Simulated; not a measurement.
# 1T-MoS₂ monolayer: what Al Kα photoemission sees of the valence band

1T-MoS₂ monolayer, a = 3.171 Å in the plane. A PBEsol calculation by the program (a plane-wave cutoff of 420 eV and 24 × 24 × 1 k-points). Each shell's density of states is weighted with its atomic cross section and its angular factor (linearly polarised light, analyser at 30°) and broadened (Gaussian of 0.45 eV, Lorentzian of 0.05 eV growing by 0.08 eV per eV of depth). Atoms further below the surface count less.

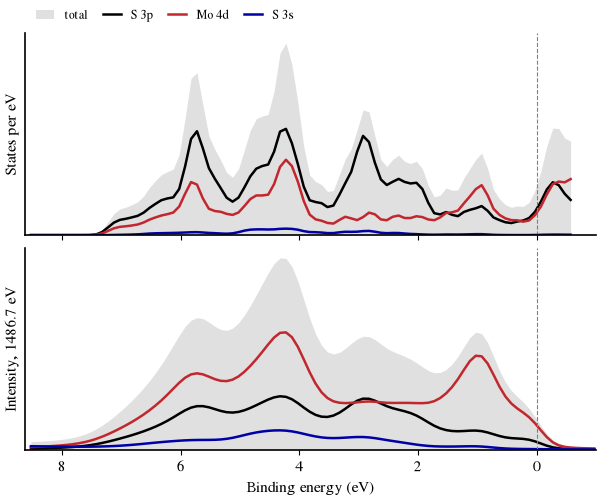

Of the filled states in the plot 60 % are S 3p, but they give 31 % of the intensity that these states yield at 1486.7 eV, since their cross section per electron is small. In the plot the spectrum peaks at 1.0 eV (Mo 4d, 80 %), 2.9 eV (S 3p, 45 %), 4.3 eV (Mo 4d, 61 %) and 5.7 eV (Mo 4d, 58 %). Another strong line lies outside the plot: S 3s at 13.3 eV.

Kohn–Sham levels stand in for ionisation energies here, which is an approximation. This form is metastable: the sheets' stable form is the 1H one, and the 1T form distorts in a doubled cell.

Cost of the run (SCF, bands and DOS, PBEsol, MoS2, 3 atoms, k-mesh 24×24×1, cutoff 420 eV): 4.9 s of wall time on 4 threads of Arm Neoverse V2, shared host.
